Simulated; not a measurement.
# Cooling Ge25.8S61.0Sb13.2 (159 atoms) from the melt by DFT dynamics

What local order forms when Ge25.8S61.0Sb13.2 (159 atoms) is quenched by DFT dynamics?

Program: an electronic-structure code. Level of theory: Kohn-Sham DFT, PBE+D3(BJ), PAW (set soft_2), plane waves. Results are calculated unless marked as measured.

**What experiment says.** Mass density of the melt-quenched, annealed glass, tabulated with its measured composition (“Atomic level structure of Ge-Sb-S glasses: chemical short range order   and long Sb-S bonds”, 2018, arxiv:1806.07852): density 3.36 g/cm³.

## 1. The structure

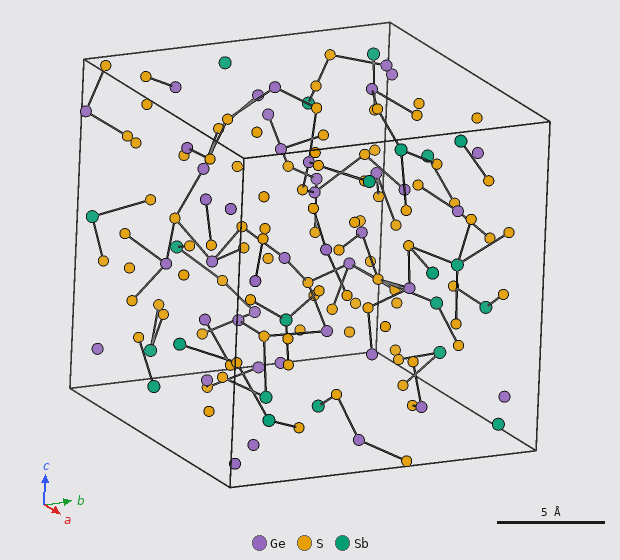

The starting structure, seen slightly off an axis (germanium purple, sulfur orange, antimony teal). Bonds to atoms that aren't drawn are left out. Some periodic images of atoms are drawn too.

The cell holds 159 atoms: 41 Ge, 97 S and 21 Sb. Cell: a = 16.226 Å, b = 16.226 Å, c = 16.226 Å, α = 90.0°, β = 90.0°, γ = 90.0°. 159 atoms (41 Ge, 97 S, 21 Sb) packed at random in a cube at 3.36 g/cm³ and pushed apart as soft spheres; a start for melting by ab initio MD, not an equilibrated structure. The starting density is a measured one.

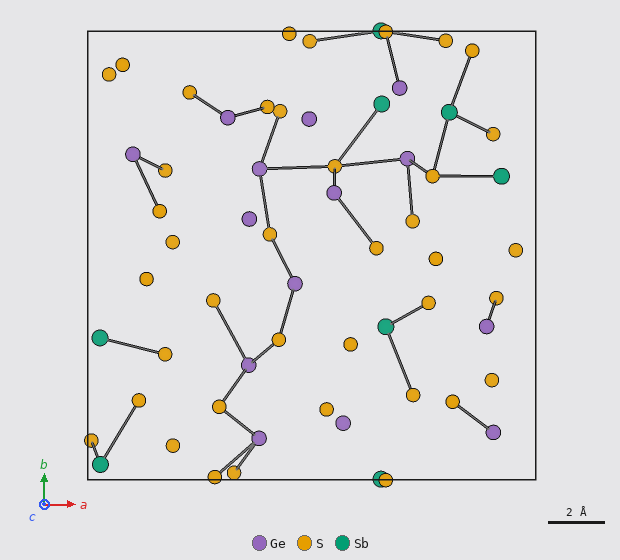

A slice 6 Å thick through the middle of the cell. Bonds to atoms that aren't drawn are left out.

Before any run, some limits are plain. The electron count is odd and the run has no spin polarisation, so levels at the top are partly filled by construction. The Brillouin zone is sampled at Γ only, in a cell whose shortest periodic width is 16 Å. No spin–orbit coupling is included, so levels derived from the heavy atoms are approximate.

## 2. Single point at the start

The forces at the start show how far the geometry lies from a minimum of this functional.

The input, input.yaml:

```yaml
crystal:
  lattice:
    - [16.2263, 0.0, 0.0]
    - [0.0, 16.2263, 0.0]
    - [0.0, 0.0, 16.2263]
  atoms:
    - { symbol: Ge, position: [0.38355, 0.69326, 0.41742] }
    - { symbol: Ge, position: [0.55004, 0.63986, 0.56763] }
    - { symbol: Ge, position: [0.71345, 0.71625, 0.4394] }
    - { symbol: Ge, position: [0.89002, 0.34183, 0.65145] }
    [... 149 atom lines left out ...]
    - { symbol: Sb, position: [0.02871, 0.03404, 0.52666] }
    - { symbol: Sb, position: [0.66537, 0.3412, 0.37019] }
    - { symbol: Sb, position: [0.20051, 0.6351, 0.85598] }
    - { symbol: Sb, position: [0.98332, 0.88134, 0.08876] }
    - { symbol: Sb, position: [0.807, 0.81967, 0.52682] }
    - { symbol: Sb, position: [0.54864, 0.91352, 0.17224] }
kpoints:
  mp_grid: { grid: [1, 1, 1] }
hamiltonian:
  xc: pbe
  dispersion: d3bj
scf:
  occupations: { method: fermi_dirac, width: 0.138 }
output:
  forces: true
```

The run is started by

```bash
dft run input.yaml --threads 32 --pin off --max-ram 92160MiB --backend cuda --events-out ev --progress --plain --runs-dir out --max-vram 78GiB
```

Run time: 2.3 s. Hardware: 1 × NVIDIA GB200 with 32 threads of Arm Neoverse V2, shared host; peak memory 1.8 GiB.

That memory is the host's; the program planned up to 11.1 GiB on the GPU. Forces of this run were stored rounded, and per-atom blocks of the log weren't kept.

The program notes that the dispersion model switches parameters near this geometry.

The run gave:

- free energy: -399717.0922 eV
- free energy per atom: -2513.9440 eV/atom
- SCF cycles: 8
- r.m.s. force component: 0.7516 eV/Å
- longest force: 3.454 eV/Å
- Fermi energy: 4.962 eV

The r.m.s. force component of 0.75 eV/Å sets the starting point.

Length of the force by element:

| element | coordination | atoms | mean length of the force (eV/Å) | spread | least | most |
| --- | --- | --- | --- | --- | --- | --- |
| Ge | all | 41 | 1.17 | 0.546 | 0.455 | 3.17 |
| S | all | 97 | 1.07 | 0.477 | 0.197 | 2.23 |
| Sb | all | 21 | 1.59 | 0.835 | 0.172 | 3.45 |

## 3. Melting at 1600 K

The random start is held at a high temperature, to make it forget its packing.

Edit input.yaml of step 2 so:

```diff
@@ -16 +16,8 @@
   forces: true
+md:
+  timestep: 3
+  n_steps: 200
+  ensemble: nvt_langevin
+  temperature: 1600
+  initial_velocities: maxwell_boltzmann
+  seed: 8311
```

Elapsed: 4.3 min, on 1 × NVIDIA GB200 with 32 threads; peak memory 2.2 GiB; 14 min of CPU time.

That memory is the host's.

The program notes that it switched symmetry off.

Rows from the run:

| time (fs) | T (K) | potential (meV/atom) |
| --- | --- | --- |
| 0.0 | 1590 | 0.0 |
| 45.0 | 2533 | -155.9 |
| 81.0 | 2690 | -235.3 |
| 126.0 | 2248 | -247.6 |
| 153.0 | 1902 | -259.1 |
| 198.0 | 1763 | -258.7 |
| 243.0 | 1712 | -292.3 |
| 279.0 | 1686 | -308.7 |
| 315.0 | 1777 | -330.9 |
| 351.0 | 1641 | -333.3 |
| 396.0 | 1596 | -335.2 |
| 441.0 | 1585 | -330.6 |
| 477.0 | 1693 | -339.6 |
| 522.0 | 1685 | -362.7 |
| 558.0 | 1601 | -365.6 |
| 600.0 | 1490 | -349.7 |

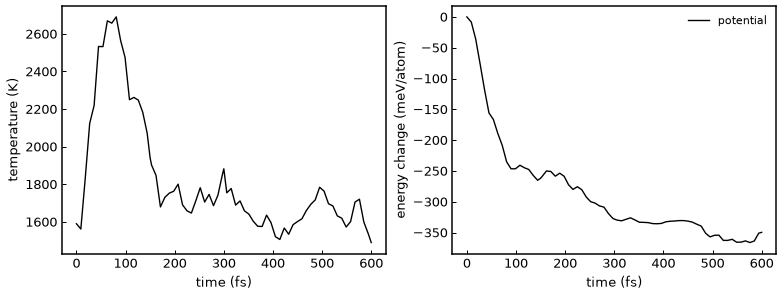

Temperature and energies against time.

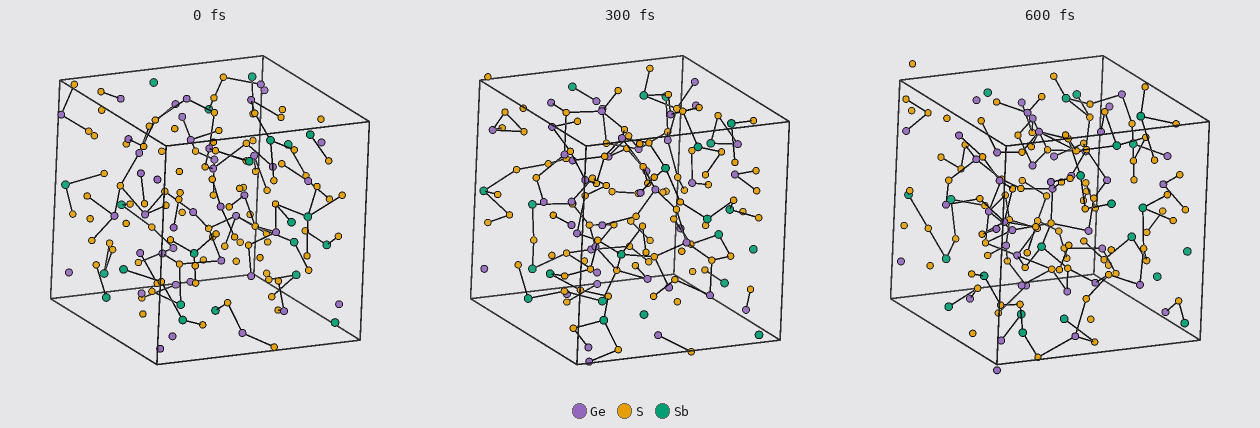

3 frames of the run. Bonds to atoms that aren't drawn are left out.

Mean square displacement from the first frame to the last: Ge 3.6 Å², S 4.0 Å², Sb 2.0 Å².

The mean square displacement by time lag:

| time lag (fs) | Ge (Å²) | S (Å²) | Sb (Å²) |
| --- | --- | --- | --- |
| 3 | 5.6e-4 | 0.00126 | 3.1e-4 |
| 27 | 0.0415 | 0.0893 | 0.0235 |
| 51 | 0.131 | 0.257 | 0.0752 |
| 75 | 0.246 | 0.448 | 0.144 |
| 87 | 0.308 | 0.545 | 0.182 |
| 114 | 0.451 | 0.763 | 0.270 |
| 138 | 0.579 | 0.949 | 0.346 |
| 162 | 0.705 | 1.13 | 0.420 |
| 186 | 0.829 | 1.30 | 0.491 |
| 213 | 0.970 | 1.48 | 0.571 |
| 225 | 1.04 | 1.56 | 0.607 |
| 249 | 1.17 | 1.71 | 0.678 |
| 273 | 1.31 | 1.85 | 0.752 |
| 300 | 1.48 | 2.01 | 0.836 |

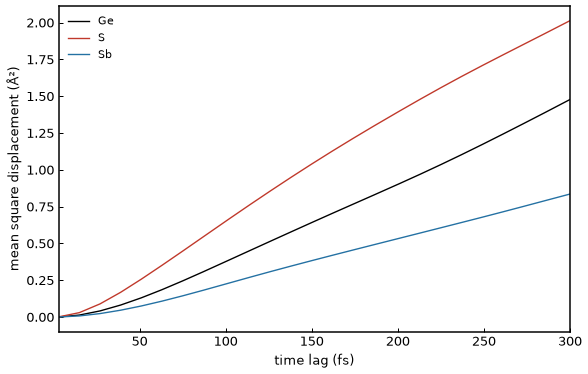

Mean square displacement, plotted against time lag.

Over the second half of 600 fs the temperature averages 1636 K with swings of 79 K r.m.s. From first frame to last S has the largest mean square displacement, 4.0 Å² at the end; the farthest move is 4.50 Å. By the end of the lags followed (0.30 ps), the least mobile element has a mean square displacement of 0.84 Å², too little over such short lags to show that the memory of the start is lost. The run spans 0.60 ps, too short for its means to be equilibrium values.

## 4. Liquid at 1200 K

The hot cell is sampled with a Nosé–Hoover thermostat, which disturbs diffusion little, and with stress on.

The input, input.yaml:

```yaml
crystal:
  lattice:
    - [16.2263, 0.0, 0.0]
    - [0.0, 16.2263, 0.0]
    - [0.0, 0.0, 16.2263]
  atoms:
    - { symbol: Ge, position: [0.41389, 0.81284, 0.26363] }
    - { symbol: Ge, position: [0.56952, 0.47058, 0.62186] }
    - { symbol: Ge, position: [0.66056, 0.60851, 0.4414] }
    - { symbol: Ge, position: [0.9048, 0.28041, 0.77565] }
    [... 149 atom lines left out ...]
    - { symbol: Sb, position: [0.0618, 0.03343, 0.49019] }
    - { symbol: Sb, position: [0.65206, 0.3837, 0.39214] }
    - { symbol: Sb, position: [0.25458, 0.68818, 0.91712] }
    - { symbol: Sb, position: [0.06417, 0.88557, 0.1098] }
    - { symbol: Sb, position: [0.84476, 0.77272, 0.5841] }
    - { symbol: Sb, position: [0.62259, 0.97836, 0.17909] }
kpoints:
  mp_grid: { grid: [1, 1, 1] }
hamiltonian:
  xc: pbe
  dispersion: d3bj
scf:
  occupations: { method: fermi_dirac, width: 0.103 }
output:
  forces: true
  stress: true
md:
  timestep: 3
  n_steps: 200
  ensemble: nvt_nose_hoover
  temperature: 1200
  initial_velocities: maxwell_boltzmann
  seed: 808
```

Elapsed: 4.2 min, on 1 × NVIDIA GB200 with 32 threads; peak memory 2.3 GiB; 15 min of CPU time.

That memory is the host's.

The program notes that the SCF threshold is loose for the stress.

Rows from the run:

| time (fs) | T (K) | potential (meV/atom) | conserved (meV/atom) |
| --- | --- | --- | --- |
| 0.0 | 1200 | 0.0 | 0.00 |
| 45.0 | 1265 | -10.9 | -0.01 |
| 81.0 | 1385 | -33.2 | -0.16 |
| 126.0 | 1320 | -40.6 | -0.07 |
| 153.0 | 1401 | -60.0 | -0.17 |
| 198.0 | 1439 | -75.7 | -0.17 |
| 243.0 | 1218 | -60.4 | -0.13 |
| 279.0 | 1268 | -75.3 | -0.16 |
| 315.0 | 1351 | -95.5 | -0.25 |
| 351.0 | 1269 | -96.8 | -0.24 |
| 396.0 | 1294 | -111.9 | -0.31 |
| 441.0 | 1194 | -108.1 | -0.27 |
| 477.0 | 1165 | -109.2 | -0.25 |
| 522.0 | 1064 | -99.9 | -0.22 |
| 558.0 | 1084 | -101.4 | -0.23 |
| 600.0 | 1117 | -99.7 | -0.24 |

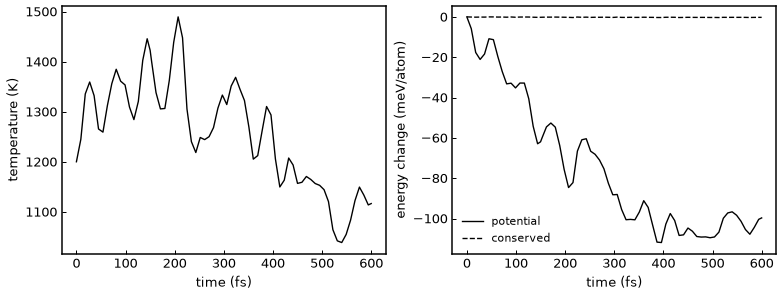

Temperature and energies against time.

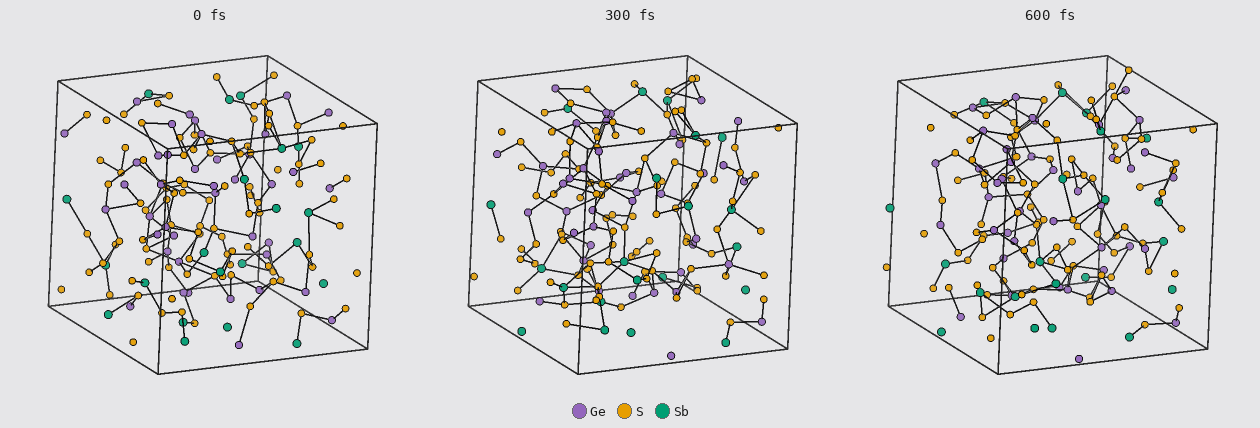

3 frames of the run. Bonds to atoms that aren't drawn are left out.

Mean square displacement from the first frame to the last: Ge 3.3 Å², S 3.5 Å², Sb 2.0 Å².

The mean square displacement by time lag:

| time lag (fs) | Ge (Å²) | S (Å²) | Sb (Å²) |
| --- | --- | --- | --- |
| 3 | 4.0e-4 | 8.9e-4 | 2.1e-4 |
| 27 | 0.0314 | 0.0658 | 0.0164 |
| 51 | 0.104 | 0.195 | 0.0552 |
| 75 | 0.204 | 0.340 | 0.111 |
| 87 | 0.262 | 0.414 | 0.144 |
| 114 | 0.404 | 0.576 | 0.227 |
| 138 | 0.541 | 0.720 | 0.309 |
| 162 | 0.682 | 0.871 | 0.395 |
| 186 | 0.823 | 1.03 | 0.485 |
| 213 | 0.979 | 1.20 | 0.586 |
| 225 | 1.05 | 1.28 | 0.631 |
| 249 | 1.18 | 1.42 | 0.717 |
| 273 | 1.32 | 1.56 | 0.800 |
| 300 | 1.47 | 1.72 | 0.889 |

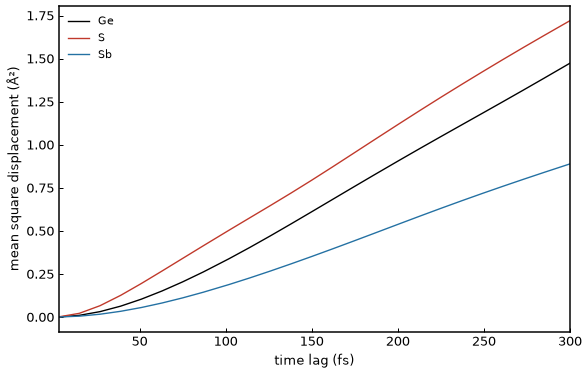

Mean square displacement against time lag.

Over the second half of 600 fs the temperature averages 1189 K, falling from about 1313 to 1102 K (means over the first and last quarter of that half). The conserved energy stays within 0.32 meV/atom. From first frame to last S has the largest mean square displacement, 3.5 Å² at the end; the farthest move is 3.82 Å. By the end of the lags followed (0.30 ps), the least mobile element has a mean square displacement of 0.89 Å², too little over such short lags to show that the memory of the start is lost. The run spans 0.60 ps, too short for its means to be equilibrium values.

## 5. Local order late in the run

The g(r) is a mean over the second half.

Density 3.36 g/cm³, 26.87 Å³ an atom.

Mean of 14 frames. Pair distribution functions g(r), in bins of 0.2 Å:

| r (Å) | total | S-S | S-Ge | S-Sb | Ge-Ge | Ge-Sb | Sb-Sb |
| --- | --- | --- | --- | --- | --- | --- | --- |
| 1.80 | 0.04 | 0.10 | 0.00 | 0.00 | 0.00 | 0.00 | 0.00 |
| 2.00 | 0.44 | 1.17 | 0.03 | 0.00 | 0.00 | 0.00 | 0.00 |
| 2.20 | 0.87 | 0.73 | 1.80 | 0.18 | 0.03 | 0.00 | 0.00 |
| 2.40 | 1.44 | 0.20 | 3.24 | 2.10 | 0.17 | 0.00 | 0.00 |
| 2.60 | 1.17 | 0.16 | 2.01 | 2.68 | 0.44 | 0.18 | 0.00 |
| 2.80 | 0.80 | 0.27 | 1.17 | 1.50 | 0.58 | 0.60 | 0.47 |
| 3.00 | 0.88 | 0.53 | 1.05 | 1.40 | 0.72 | 0.69 | 1.73 |
| 3.20 | 0.93 | 0.93 | 0.92 | 0.82 | 1.11 | 0.95 | 1.14 |
| 3.40 | 1.15 | 1.50 | 0.88 | 0.94 | 1.23 | 0.81 | 1.23 |
| 3.60 | 1.23 | 1.58 | 0.87 | 0.95 | 1.50 | 1.22 | 1.87 |
| 3.80 | 1.21 | 1.61 | 0.79 | 1.03 | 1.39 | 1.15 | 1.21 |
| 4.00 | 1.04 | 1.30 | 0.72 | 0.81 | 1.50 | 1.18 | 1.54 |
| 4.20 | 0.92 | 1.04 | 0.78 | 0.82 | 1.13 | 0.86 | 1.31 |
| 4.40 | 0.92 | 0.97 | 0.83 | 0.72 | 1.17 | 1.18 | 1.28 |
| 4.60 | 0.88 | 0.87 | 0.82 | 0.85 | 1.07 | 0.93 | 1.39 |
| 4.80 | 0.95 | 0.97 | 0.86 | 0.91 | 1.24 | 0.98 | 1.07 |
| 5.00 | 0.97 | 0.91 | 0.97 | 1.02 | 1.18 | 1.07 | 0.75 |
| 5.20 | 1.01 | 0.95 | 1.03 | 1.01 | 1.20 | 1.09 | 0.98 |
| 5.40 | 1.02 | 0.99 | 1.08 | 0.93 | 1.02 | 1.13 | 0.64 |
| 5.60 | 1.02 | 1.00 | 1.12 | 0.94 | 0.95 | 0.88 | 0.76 |
| 5.80 | 1.00 | 0.93 | 1.12 | 1.04 | 0.89 | 0.88 | 0.79 |
| 6.00 | 0.97 | 0.99 | 1.04 | 1.01 | 0.77 | 0.75 | 0.78 |
| 6.20 | 1.04 | 1.00 | 1.06 | 1.24 | 0.75 | 0.84 | 0.96 |
| 6.40 | 1.02 | 0.98 | 1.01 | 1.15 | 0.86 | 1.07 | 1.02 |
| 6.60 | 1.04 | 1.01 | 1.01 | 1.11 | 0.95 | 1.10 | 1.13 |
| 6.80 | 1.02 | 1.00 | 0.95 | 1.15 | 0.94 | 1.06 | 1.04 |
| 7.00 | 1.00 | 0.97 | 0.97 | 1.02 | 1.03 | 1.25 | 0.97 |
| 7.20 | 0.97 | 0.97 | 0.96 | 0.96 | 1.12 | 1.06 | 0.68 |

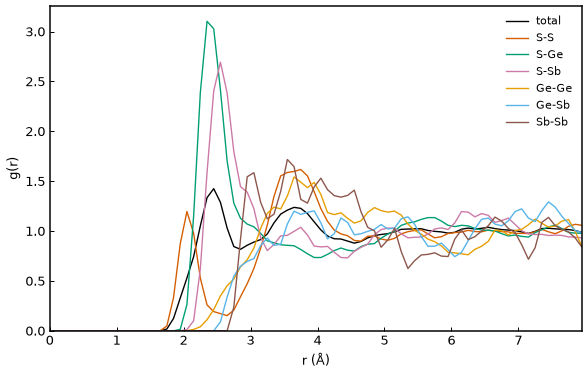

Pair distribution functions, lightly smoothed.

(Part 1 of 4 ends here.)

[Logs are printed without paths, hosts, clocks, repeated set-up lines and the standing remarks that a program may print on its own settings, such as how far it seeks lower states.]

[Hosts, paths, dates, database ids (printed as entryN), source tags and the programs' standing remarks are cut or masked in the printed files.]
